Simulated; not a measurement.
Single-point calculation, with input and output: GaSbN₂

The run: single-point calculation of GaSbN₂ (Cm, 12 atoms in the cell). Method and program: DFT PBE, scalar-relativistic, plane waves, PAW, no spin polarisation.

The structure derives from a Materials Project entry. It belongs to a series of runs on one base structure; here: band edges sought over the zone. Figures and captions count atoms from 1; the log counts them from 0 in places.

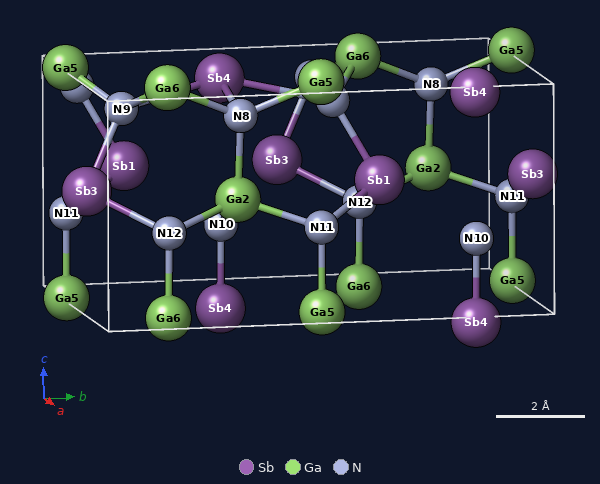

Fig. 1: The structure (ball-and-stick view of the cell 2 times as large as that of the calculation, set on its symmetry axes, seen slightly off an axis; atoms are numbered from 1 in the order of the input). An atom can appear more than once, as a periodic image.

Input:
```yaml
crystal:
  lattice:
    - [0.0, 0.0531865312, -5.3288106001]
    - [-5.243033328, -3.2515336852, 0.0317948999]
    - [0.0, 6.5030673705, -0.0635897999]
  atoms:
    - { symbol: Sb, position: [0.462968675, 0.3231873164, 0.2986337364] }
    - { symbol: Ga, position: [0.5088229189, 0.6666666667, 0.0426956532] }
    - { symbol: Sb, position: [0.462968675, 0.0101460169, 0.6421130866] }
    - { symbol: Sb, position: [0.0362288885, 0.6666666667, 0.7677857409] }
    - { symbol: Ga, position: [-0.0104209178, 0.0110688981, 0.3212925192] }
    - { symbol: Ga, position: [-0.0104209178, 0.3222644352, -0.0231097123] }
    - { symbol: "N", position: [0.1282520155, 0.1404190646, 0.1189076601] }
    - { symbol: "N", position: [0.1350202674, 0.6666666667, 0.0920679763] }
    - { symbol: "N", position: [0.1282520155, 0.1929142687, 0.6451552621] }
    - { symbol: "N", position: [0.6688576225, 0.6666666667, 0.7808436205] }
    - { symbol: "N", position: [0.6197353786, 0.0082642348, 0.3276060126] }
    - { symbol: "N", position: [0.6197353786, 0.3250690986, -0.0139915555] }
basis:
  ecutwfc: 420
kpoints:
  mp_grid: { grid: [6, 6, 6] }
  band_path: { path: [VBM, CBM], npoints: 2 }
hamiltonian:
  xc: pbe
scf:
  occupations: { method: gaussian, width: 0.02 }
output:
  forces: true
  stress: true
  eigenvalues: true
checkpoint:
  read: start.run
  write: ck
  compress: false
  write_wavefunctions: false
  write_every: 100000
```

Run on 2 threads of Intel Xeon (Granite Rapids), 32 GiB of memory available, shared host.

Launch command:
```bash
dft run input.yaml --threads 2 --pin off --max-ram 5120MiB --backend cpu --events-out ev --progress --plain --runs-dir out
```

The program's output:
```
Engine: dft, x86_64-unknown-linux-gnu
Pseudopotentials: kind: paw
Pseudopotential: Sb, paw, valence charge 15, recommended cutoff 420 eV (normal), Sb.paw
Pseudopotential: Ga, paw, valence charge 13, recommended cutoff 420 eV (normal), Ga.paw
Pseudopotential: N, paw, valence charge 5, recommended cutoff 420 eV (normal), N.paw
Functional definition: PBE
  parameter kappa = 0.804
  parameter beta = 0.06672455060314922
  exchange = pbe_x(kappa = kappa, mu = beta*pi^2/3)
  correlation = pbe_c(beta = beta)
Crystal: 12 atoms, lattice volume = 181.672 Å³
Basis set: ecut = 420 eV, 3561 PW (Γ), exchange–correlation on 72×90×90 points (8 copies of the dense FFT grid, shifted against one another)
Bands: 69, of which v1, the nominal top of the filled ones, is band 57 counted from 1 (56 counted from 0)
Symmetry: 2 space group operations
Space group: Cm (ITA 8), of the structure as read, at distance tolerance 5.7e-5 Å
k-points: 68 of 216 (time reversal used)
Non-local potential: Sb, projectors of the file, l = 0: 2, l = 1: 2, l = 2: 2, l = 3: 2
Non-local potential: Ga, projectors of the file, l = 0: 2, l = 1: 2, l = 2: 3, l = 3: 1
Non-local potential: N, projectors of the file, l = 0: 2, l = 1: 2, l = 2: 1
PAW form: soft (Blöchl's): semilocal exchange-correlation on the pseudo side does not see the compensation charge
PAW one-centre angular grid: Sb, 590 points (default); XC on 64 Gauss nodes
PAW one-centre angular grid: Ga, 590 points (default); XC on 64 Gauss nodes
PAW one-centre angular grid: N, 110 points (default); XC on 64 Gauss nodes
Initial density: read from a saved state, or passed on in memory by an earlier SCF of this step, an earlier step, the calling program or the single point that the run made first
Initial wavefunctions: pseudopotential atomic-orbital guess
Functional: x = pbe(κ = 0.804, μ = 0.2195149727645171), c = pbe(β = 0.06672455060314922)
iter 1 solved again at ethr=1.98e-7 eV; its pass at ethr=3.10e-3 eV (dr2=2.26e-4 eV) is discarded
SCF iter   1: F=—  HF=-33104.213516 eV  |F-HF|=—  |Δ(HF+E_count)|=         —  Δρ=2.36e-6  dr2=8.40e-9  ethr=1.98e-7  ⟨swp⟩=3.0  Hψ=30119  notcnv=0
eigensolver tolerance schedule: the retry pair's looser diagonalisation over-reported the residual by 26897.23 of it (diagonalisation noise at an unbounded share of the residual, at the tolerance the schedule requests for it); recorded, not acted on — ethr = c·dr2/N_el stays at c = 1.0e-1
preconditioner: auto → Resta (q_TF=auto, 2.524 Å⁻¹)  ε∞=3.5  [insulator: Δε(μ)=0.881 eV  Ē_g=18.464 eV  σ=0.020 eV  W_gap=1.00  n_scr=46 (ndim 8)  ℏωp=29.4 eV  f_vac=0.029  D(μ)=0.00/eV (n_scr^D=0)  ε∞_Penn≈3.5]
SCF iter   2: F=—  HF=-33104.213488 eV  |F-HF|=—  |Δ(HF+E_count)|=   2.85e-5  Δρ=2.33e-6  dr2=1.00e-8  ethr=7.36e-12  ⟨swp⟩=7.6  Hψ=20886  notcnv=0
SCF iter   3: F=-33104.213488 eV  HF=-33104.213488 eV  |F-HF|=1.13e-9  |Δ(HF+E_count)|=   1.74e-9  Δρ=1.07e-6  dr2=1.85e-9  ethr=7.36e-12  ⟨swp⟩=2.0  Hψ=11349  notcnv=0
SCF 1 converged in 3 iterations: F = -33104.213488 eV  dr2 = 1.85e-9
  greatest PAW one-centre occupation: 0.996 electrons in one spin orbital (limit 2), on the Sb atom at site 3 (counted from 0), in its partial waves of l = 2
NSCF: frozen V_eff on 68 k-points
NSCF: frozen V_eff on 68 k-points
NSCF: frozen V_eff on 68 k-points
NSCF: frozen V_eff on 68 k-points
NSCF: frozen V_eff on 66 k-points
NSCF: frozen V_eff on 21 k-points
NSCF: frozen V_eff on 14 k-points
NSCF: frozen V_eff on 14 k-points
NSCF: frozen V_eff on 14 k-points
NSCF: frozen V_eff on 3 k-points
NSCF: frozen V_eff on 9 k-points
NSCF: frozen V_eff on 3 k-points
SCF converged after 3 iterations
Free energy (F): -33104.213488 eV
Harris-Foulkes:  -33104.213488 eV  (|F-HF|=1.13e-9)
Internal energy: -33104.213488 eV  (E = F + TS)
E sigma→0 (E₀):  -33104.213488 eV
Fermi energy:    10.522764 eV
--- Per-component energies (eV) ---
  E_band       = -544.004794
  E_kinetic    = 1740.744883
  E_local      = -11848.270959  (includes V_loc(G=0)·N_el)
  E_nonlocal   = 2650.210985
  E_hartree    = 5340.587910
  E_xc         = -978.258118
  E_vxc        = -915.115796  (∫ρ·V_xc dr)
  E_paw        = -20468.325233  (= ΣΔE_a)
  E_vpaw       = -2852.749819  (= ΣTr[D̂ρ^β])
  E_aug_tail   = 0.000343  (compensation charges beyond the density's cutoff)
  E_ewald      = -9540.903298
  E_smearing   = -0.000000  (= −TS)
  E_closure    = 0.000000  (closes the sum)
  Σ components = -33104.213488   (vs F -33104.213488, Δ=0.00e0)
--- Forces (eV/Å), atoms counted from 1 ---
  atom   1  Sb    -0.00733600    -0.00279701    -0.00223503
  atom   2  Ga    -0.00000000    -0.00249446    -0.00139095
  atom   3  Sb     0.00733600    -0.00279701    -0.00223503
  atom   4  Sb     0.00000000     0.00639995    -0.00254000
  atom   5  Ga     0.00227102    -0.00109762     0.00135815
  atom   6  Ga    -0.00227102    -0.00109762     0.00135815
  atom   7  N     -0.00088609     0.00081192     0.00194520
  atom   8  N     -0.00000000    -0.00650805     0.00253063
  atom   9  N      0.00088609     0.00081192     0.00194520
  atom  10  N      0.00000000    -0.00042561    -0.00197460
  atom  11  N      0.00119180     0.00459824     0.00062022
  atom  12  N     -0.00119180     0.00459824     0.00062022
  max |Σ_I F_I| component: 2.90e-6 eV/Å
--- Stress (GPa, compression-positive) ---
       -0.010177      -0.000000       0.000000
       -0.000000      -0.016534       0.000183
        0.000000       0.000182      -0.031005
  P = ⅓ Tr σ = -0.0192 GPa (-0.192 kbar)
--- Band table (eV; the first three rows and the last of 68) ---
  k-point 0: bands = ["-19.5674", "-19.5663", "-19.5527", "-19.5493", "-19.4992", "-19.4955", "-19.4785", "-19.4746", "-19.4494", "-19.4472", "-19.2950", "-19.2778", "-19.2009", "-19.1647", "-19.1043", "-6.8761", "-6.0074", "-5.7713", "-5.6166", "-5.5282", "-5.1148", "-4.7388", "-4.7251", "-4.6664", "-4.6449", "-4.6335", "-4.6061", "-4.5940", "-4.5773", "-4.5518", "-4.4580", "-3.7409", "-3.6430", "-3.4610", "-3.4117", "-2.9845", "0.7845", "1.0012", "1.8907", "2.3638", "3.1491", "3.9631", "4.0812", "4.8744", "5.2142", "5.5704", "5.6539", "6.2575", "6.6948", "6.9753", "7.6699", "7.8126", "7.8720", "8.5744", "8.7359", "8.8275", "9.2756", "11.1222", "11.9193", "12.8158", "13.0815", "13.4815", "13.7069", "13.7702", "14.1177", "14.7494", "14.7689", "15.5018", "15.7571"]
  k-point 1: bands = ["-19.5674", "-19.5665", "-19.5526", "-19.5497", "-19.4992", "-19.4955", "-19.4793", "-19.4736", "-19.4501", "-19.4462", "-19.2950", "-19.2778", "-19.2009", "-19.1648", "-19.1043", "-6.8123", "-6.0077", "-5.8405", "-5.5958", "-5.5313", "-5.1191", "-4.7324", "-4.7204", "-4.6668", "-4.6445", "-4.6350", "-4.6107", "-4.5891", "-4.5774", "-4.5479", "-4.4586", "-3.9387", "-3.6329", "-3.4943", "-3.2805", "-2.9771", "0.7623", "1.0611", "1.8767", "2.5489", "3.1732", "4.0740", "4.2450", "4.5710", "5.0778", "5.6204", "5.8895", "6.2253", "6.7350", "6.9137", "7.4294", "7.6793", "7.7873", "8.4453", "8.7995", "9.0221", "9.2295", "11.2511", "12.1551", "12.6340", "12.8722", "13.3293", "13.4937", "13.9600", "14.1101", "14.6143", "14.9051", "15.6059", "15.7974"]
  k-point 2: bands = ["-19.5677", "-19.5667", "-19.5524", "-19.5506", "-19.4991", "-19.4956", "-19.4803", "-19.4720", "-19.4509", "-19.4448", "-19.2949", "-19.2778", "-19.2009", "-19.1648", "-19.1044", "-6.6432", "-6.0614", "-5.9508", "-5.5714", "-5.5384", "-5.1275", "-4.7274", "-4.6993", "-4.6650", "-4.6440", "-4.6378", "-4.6145", "-4.5874", "-4.5753", "-4.5337", "-4.4596", "-4.2118", "-3.6751", "-3.4522", "-3.1691", "-2.9938", "0.7937", "1.1443", "1.8530", "2.8716", "3.2948", "4.1147", "4.3064", "4.5608", "5.0952", "5.5078", "5.9442", "6.2505", "6.4708", "6.9438", "7.1833", "7.5862", "7.8079", "8.3222", "8.6950", "9.0427", "9.2634", "11.5003", "12.0300", "12.2637", "12.8778", "13.1375", "13.5780", "13.8725", "14.4142", "14.4628", "15.0818", "15.7044", "15.9979"]
  k-point 67: bands = ["-19.5707", "-19.5648", "-19.5511", "-19.5493", "-19.4990", "-19.4957", "-19.4832", "-19.4681", "-19.4549", "-19.4427", "-19.2948", "-19.2776", "-19.2003", "-19.1650", "-19.1046", "-6.2300", "-6.0020", "-5.7639", "-5.6321", "-5.5947", "-5.1829", "-4.7434", "-4.6717", "-4.6675", "-4.6531", "-4.6311", "-4.6217", "-4.5863", "-4.5806", "-4.4895", "-4.2712", "-4.2392", "-4.1397", "-4.0472", "-3.2203", "-3.1948", "-0.0271", "1.3325", "2.3615", "2.9012", "3.5028", "4.1076", "5.1566", "5.3380", "5.6483", "5.9242", "6.2631", "6.3807", "6.6766", "6.8971", "6.9527", "7.6273", "7.7072", "7.7106", "8.4757", "8.8048", "9.0397", "10.9742", "11.0228", "12.5646", "13.1758", "13.6309", "13.6715", "13.8097", "14.3747", "14.9070", "14.9100", "15.3213", "15.3978"]
```

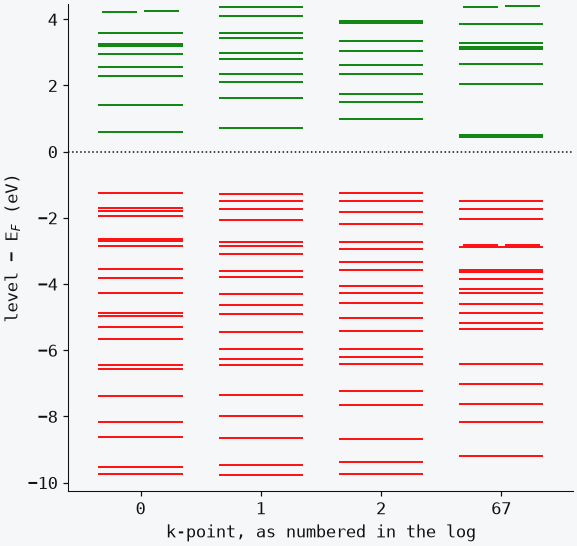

Fig. 2: Kohn–Sham levels near the Fermi level (dotted) at the few k-points that the log prints; levels within 0.02 eV of each other stand side by side. Among these points the highest filled and lowest empty levels are 1.70 eV apart; the gap on the full mesh, 0.88 eV, has an edge at a point that isn't printed.

Key numbers:

```csv
quantity,value
outcome,converged
space group (tolerance 0.01 Å),Cm (8)
electrons treated,114
free energy,−33104.2135 eV
Fermi energy,10.523 eV
gap on the k-point mesh,0.88 eV
gap on the band path,0.84 eV
pressure,−0.02 GPa
largest force (length of the vector),0.008 eV/Å
wall time,60 s (CPU time 2 min)
peak memory,0.91 GiB
```
